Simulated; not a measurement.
# Cd: a listed cell, distorted in several ways

A set of self-consistent runs on Cd under moves of single atoms, swapped elements, distortions that keep the symmetry, to map its energy surface near the listed cell.

Program: an electronic-structure code. Level of theory: DFT PBE, scalar-relativistic, plane waves, PAW. These are calculated values, not measurements.

1 further run of the same task is left out (set aside as unsound or not needed).

### Step 1. The starting structure

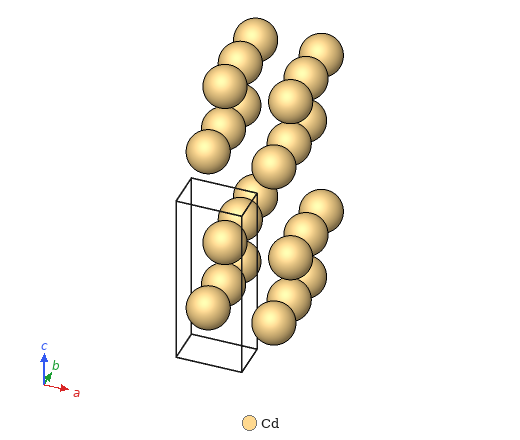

The starting structure, seen slightly off an axis (cadmium orange). 2×3×2 cells are drawn.

As a file:

```
Cd
1.0
     2.97887    0.00000    0.00000
    -1.48944    2.57978    0.00000
     0.00000    0.00000    5.61765
Cd
2
Direct
  0.33333 0.66667 0.25000
  0.66667 0.33333 0.75000
```

The structure comes from the Crystallography Open Database.

### Step 2. Substitution of an element, cell strained: Cd → Zn, first probe

The change: Zn takes all sites of Cd, and lengths are scaled by 0.908 as a first guess of the size; strain xx, yy, zz, yz, xz, xy = -2.4, -2.4, -2.4, +0.0, +0.0, +0.0 %.

input.yaml

```yaml
crystal:
  lattice:
    - [2.641113297, 0.0, 0.0]
    - [-1.3205566485, 2.2872712094, 0.0]
    - [0.0, 0.0, 4.9806932229]
  atoms:
    - { symbol: Zn, position: [0.3333333333, 0.6666666667, 0.25] }
    - { symbol: Zn, position: [0.6666666667, 0.3333333333, 0.75] }
basis:
  ecutwfc: 420
kpoints:
  mp_grid: { grid: [9, 9, 4] }
hamiltonian:
  xc: pbe
scf:
  occupations: { method: gaussian, width: 0.1 }
output:
  forces: true
  stress: true
  eigenvalues: true
```

Run with:

```console
$ dft run input.yaml --threads 1 --pin off --max-ram 1331MiB --backend cpu --events-out ev --progress --plain --runs-dir out
```

Output (excerpt; [...] marks lines left out):

```text
Warning: RAYON_NUM_THREADS=1 ignored (pool sized by the plan → 1); use --threads N
[...]
Pseudopotentials: kind: paw
Pseudopotential: Zn, paw, valence charge 12, recommended cutoff 420 eV (normal), Zn.paw
Functional definition: PBE
[...]
Crystal: 2 atoms, lattice volume = 30.088 Å³
Basis set: ecut = 420 eV, 623 PW (Γ), exchange–correlation on 36×36×72 points (8 copies of the dense FFT grid, shifted against one another)
Bands: 16, of which v1, the nominal top of the filled ones, is band 12 counted from 1 (11 counted from 0)
Symmetry: 24 space group operations
Space group: P63/mmc (ITA 194), of the structure as read, at distance tolerance 3.1e-5 Å
k-points: 36 of 324
[...]
SCF iter   1: F=—  HF=-6638.012906 eV  |F-HF|=—  |Δ(HF+E_count)|=         —  Δρ=8.68e-4  dr2=8.08e-5  ethr=1.77e-3  ⟨swp⟩=5.0  Hψ=2887  notcnv=0
[...]
SCF iter   6: F=-6638.013081 eV  HF=-6638.013081 eV  |F-HF|=2.65e-9  |Δ(HF+E_count)|=   5.84e-8  Δρ=3.63e-6  dr2=1.86e-9  ethr=4.17e-10  ⟨swp⟩=5.4  Hψ=2366  notcnv=0
[...]
SCF converged after 6 iterations
Free energy (F): -6638.013081 eV
[...]
E sigma→0 (E₀):  -6638.009563 eV
Entropy (-TS):   -0.007036 eV (-3.518 meV/atom)
Fermi energy:    11.451142 eV
[...]
--- Forces (eV/Å), atoms counted from 1 ---
  atom   1  Zn    -0.00000000     0.00000000     0.00000000
  atom   2  Zn    -0.00000000    -0.00000000    -0.00000000
[...]
--- Stress (GPa, compression-positive) ---
        0.235075       0.000000       0.000000
       -0.000000       0.235075       0.000000
        0.000000       0.000000       1.862387
  P = ⅓ Tr σ = 0.7775 GPa (7.775 kbar)
--- Band table (eV; the first three rows and the last of 36) ---
  k-point 0: bands = ["0.7170", "2.5335", "3.2571", "3.5177", "3.5177", "3.5652", "3.5652", "3.9201", "3.9201", "4.1169", "4.1169", "7.4480", "8.0074", "24.3180", "27.9912", "29.0312"]
[...]
```

Wall time 3.7 s (1 thread of an x86-64 CPU, shared host); peak memory 0.31 GiB.

### Step 3. One element swapped, cell strained: Cd → Zn

input.yaml, as its differences from that of step 2:

```diff
@@ -11,3 +11,3 @@
 kpoints:
-  mp_grid: { grid: [9, 9, 4] }
+  mp_grid: { grid: [18, 18, 8] }
 hamiltonian:
```

Run with:

```console
$ dft run input.yaml --threads 1 --pin off --max-ram 1331MiB --backend cpu --events-out ev --progress --plain --runs-dir out
```

Output (excerpt; [...] marks lines left out):

```text
Warning: RAYON_NUM_THREADS=1 ignored (pool sized by the plan → 1); use --threads N
[...]
[... 3 set-up lines as earlier in the session ...]
[...]
Crystal: 2 atoms, lattice volume = 30.088 Å³
Basis set: ecut = 420 eV, 623 PW (Γ), exchange–correlation on 36×36×72 points (8 copies of the dense FFT grid, shifted against one another)
Bands: 16, of which v1, the nominal top of the filled ones, is band 12 counted from 1 (11 counted from 0)
[... 2 set-up lines as earlier in the session ...]
k-points: 185 of 2592
[...]
SCF iter   1: F=—  HF=-6638.062639 eV  |F-HF|=—  |Δ(HF+E_count)|=         —  Δρ=1.17e-3  dr2=3.11e-4  ethr=1.77e-3  ⟨swp⟩=5.1  Hψ=14674  notcnv=0
[...]
SCF iter   6: F=-6638.062861 eV  HF=-6638.062861 eV  |F-HF|=2.48e-9  |Δ(HF+E_count)|=   7.60e-9  Δρ=3.63e-6  dr2=2.23e-9  ethr=7.62e-11  ⟨swp⟩=2.9  Hψ=12309  notcnv=0
[...]
SCF converged after 6 iterations
Free energy (F): -6638.062861 eV
[...]
E sigma→0 (E₀):  -6638.061643 eV
Entropy (-TS):   -0.002436 eV (-1.218 meV/atom)
Fermi energy:    11.344349 eV
[...]
--- Forces (eV/Å), atoms counted from 1 ---
  atom   1  Zn     0.00000000     0.00000000     0.00000000
  atom   2  Zn    -0.00000000    -0.00000000    -0.00000000
[...]
--- Stress (GPa, compression-positive) ---
        0.398304       0.000000       0.000000
       -0.000000       0.398304       0.000000
        0.000000       0.000000       1.474060
  P = ⅓ Tr σ = 0.7569 GPa (7.569 kbar)
--- Band table (eV; the first three rows and the last of 185) ---
  k-point 0: bands = ["0.7158", "2.5354", "3.2635", "3.5168", "3.5168", "3.5643", "3.5643", "3.9249", "3.9249", "4.1217", "4.1217", "7.4511", "8.0083", "24.3186", "27.9913", "29.0309"]
[...]
```

It took 13 s on 1 thread of an x86-64 CPU, shared host; peak memory 0.37 GiB.

### Step 4. A distortion that keeps the symmetry

The change: strain xx, yy, zz, yz, xz, xy = -1.5, -1.5, +1.5, +0.0, +0.0, +0.0 %.

input.yaml

```yaml
crystal:
  lattice:
    - [2.9336830122, 0.0, 0.0]
    - [-1.466841506, 2.5406440151, 0.0]
    - [0.0, 0.0, 5.7009597495]
  atoms:
    - { symbol: Cd, position: [0.3333333333, 0.6666666667, 0.25] }
    - { symbol: Cd, position: [0.6666666667, 0.3333333333, 0.75] }
basis:
  ecutwfc: 420
kpoints:
  mp_grid: { grid: [18, 18, 8] }
hamiltonian:
  xc: pbe
scf:
  occupations: { method: gaussian, width: 0.1 }
output:
  forces: true
  stress: true
  eigenvalues: true
```

Run with:

```console
$ dft run input.yaml --threads 1 --pin off --max-ram 1331MiB --backend cpu --events-out ev --progress --plain --runs-dir out
```

Output (excerpt; [...] marks lines left out):

```text
Warning: RAYON_NUM_THREADS=1 ignored (pool sized by the plan → 1); use --threads N
[...]
[... 1 set-up line as earlier in the session ...]
Pseudopotential: Cd, paw, valence charge 20, recommended cutoff 420 eV (normal), Cd.paw
[... 1 set-up line as earlier in the session ...]
[...]
Crystal: 2 atoms, lattice volume = 42.492 Å³
Basis set: ecut = 420 eV, 835 PW (Γ), exchange–correlation on 40×40×80 points (8 copies of the dense FFT grid, shifted against one another)
Bands: 24, of which v1, the nominal top of the filled ones, is band 20 counted from 1 (19 counted from 0)
[... 1 set-up line as earlier in the session ...]
Space group: P63/mmc (ITA 194), of the structure as read, at distance tolerance 3.5e-5 Å
k-points: 185 of 2592
[...]
SCF iter   1: F=—  HF=-16508.865513 eV  |F-HF|=—  |Δ(HF+E_count)|=         —  Δρ=1.01e-3  dr2=5.50e-4  ethr=1.77e-3  ⟨swp⟩=5.6  Hψ=16938  notcnv=0
[...]
SCF iter   6: F=-16508.865988 eV  HF=-16508.865988 eV  |F-HF|=2.40e-10  |Δ(HF+E_count)|=   7.10e-9  Δρ=2.27e-6  dr2=1.61e-9  ethr=1.09e-10  ⟨swp⟩=2.2  Hψ=13771  notcnv=0
[...]
SCF converged after 6 iterations
Free energy (F): -16508.865988 eV
[...]
E sigma→0 (E₀):  -16508.865158 eV
Entropy (-TS):   -0.001660 eV (-0.830 meV/atom)
Fermi energy:    15.026371 eV
[...]
--- Forces (eV/Å), atoms counted from 1 ---
  atom   1  Cd    -0.00000000     0.00000000     0.00000000
  atom   2  Cd     0.00000000    -0.00000000     0.00000000
[...]
--- Stress (GPa, compression-positive) ---
        5.251985       0.000000       0.000000
        0.000000       5.251985       0.000000
        0.000000       0.000000       2.854346
  P = ⅓ Tr σ = 4.4528 GPa (44.528 kbar)
--- Band table (eV; the first three rows and the last of 185) ---
  k-point 0: bands = ["-88.1536", "-88.1526", "-49.2103", "-49.1925", "-49.1708", "-49.1708", "-49.1690", "-49.1690", "4.9959", "5.2277", "5.6814", "5.6814", "5.7268", "5.7268", "6.0613", "6.2838", "6.2838", "6.5065", "6.5065", "11.6772", "11.7961", "24.6721", "29.0008", "29.3196"]
[...]
```

Run time: 17 s. Hardware: 1 thread of an x86-64 CPU, shared host; peak memory 0.42 GiB.

### Step 5. A run with other settings

input.yaml, as its differences from that of step 4:

```diff
@@ -15,6 +15,7 @@
 scf:
-  occupations: { method: gaussian, width: 0.1 }
+  occupations: { method: fixed }
+  max_iter: 80
 output:
   forces: true
+  eigenvalues: true
   stress: true
-  eigenvalues: true
```

Run with:

```console
$ dft run input.yaml --threads 1 --pin off --max-ram 1331MiB --backend cpu --events-out ev --progress --plain --runs-dir out
```

Output (excerpt; [...] marks lines left out):

```text
Warning: RAYON_NUM_THREADS=1 ignored (pool sized by the plan → 1); use --threads N
[...]
[... 3 set-up lines as earlier in the session ...]
[...]
Crystal: 2 atoms, lattice volume = 42.492 Å³
Basis set: ecut = 420 eV, 835 PW (Γ), exchange–correlation on 40×40×80 points (8 copies of the dense FFT grid, shifted against one another)
Bands: 24, of which v1, the nominal top of the filled ones, is band 20 counted from 1 (19 counted from 0)
[... 2 set-up lines as earlier in the session ...]
k-points: 185 of 2592
[...]
SCF iter   1: F=—  HF=-16508.501150 eV  |F-HF|=—  |Δ(HF+E_count)|=         —  Δρ=3.03e-3  dr2=6.10e-3  ethr=1.77e-3  ⟨swp⟩=4.6  Hψ=15208  notcnv=0  defer=332
[...]
SCF iter   6: F=-16508.499510 eV  HF=-16508.499510 eV  |F-HF|=2.29e-10  |Δ(HF+E_count)|=   6.62e-9  Δρ=9.41e-7  dr2=1.45e-10  ethr=1.09e-10  ⟨swp⟩=4.2  Hψ=18079  notcnv=0
[...]
SCF converged after 6 iterations
Free energy (F): -16508.499510 eV
[...]
E sigma→0 (E₀):  -16508.499510 eV
Fermi energy:    16.736262 eV
[...]
--- Forces (eV/Å), atoms counted from 1 ---
  atom   1  Cd    -0.00000000     0.00000000     0.00000000
  atom   2  Cd     0.00000000    -0.00000000     0.00000000
[...]
--- Stress (GPa, compression-positive) ---
       10.348869       0.000000       0.000000
        0.000000      10.348869       0.000000
        0.000000       0.000000      -2.091996
  P = ⅓ Tr σ = 6.2019 GPa (62.019 kbar)
--- Band table (eV; the first three rows and the last of 185) ---
  k-point 0: bands = ["-88.1188", "-88.1178", "-49.2105", "-49.1926", "-49.1187", "-49.1187", "-49.1169", "-49.1169", "5.0208", "5.2541", "5.7434", "5.7434", "5.7891", "5.7891", "6.0554", "6.2992", "6.2992", "6.5227", "6.5227", "11.6919", "11.7775", "24.6770", "29.0411", "29.3340"]
[...]
```

It took 20 s on 1 thread of an x86-64 CPU, shared host; peak memory 0.42 GiB.

### Step 6. Can this result be trusted?

The program finished normally, with warnings (band overlap at count, metallic iterate). Convergence says nothing about whether the input makes sense.

Look at the input: scf.occupations.method is fixed; scf.occupations.width is missing. The risk: fixed occupations where they can't hold. It still converged here, which does not make the setting sound.

To undo it: set scf.occupations.method to gaussian and scf.occupations.width to 0.1.

| run | ending | energy change | pressure (GPa) | gap (eV) | force (eV/Å) | cycles | time |
| --- | --- | --- | --- | --- | --- | --- | --- |
| step 4 | converged | 0 | 4.5 | 0.00 | 0.00 | 6 | 17 s |
| altered | converged | +182.8 meV/atom (σ→0) | 6.2 | 0.00 | 0.00 | 6 | 20 s |

Changing the smearing moves the energy by +182.8 meV/atom (σ→0 values), and the pressure goes from 4.5 to 6.2 GPa.

(Part 1 of 2 ends here.)
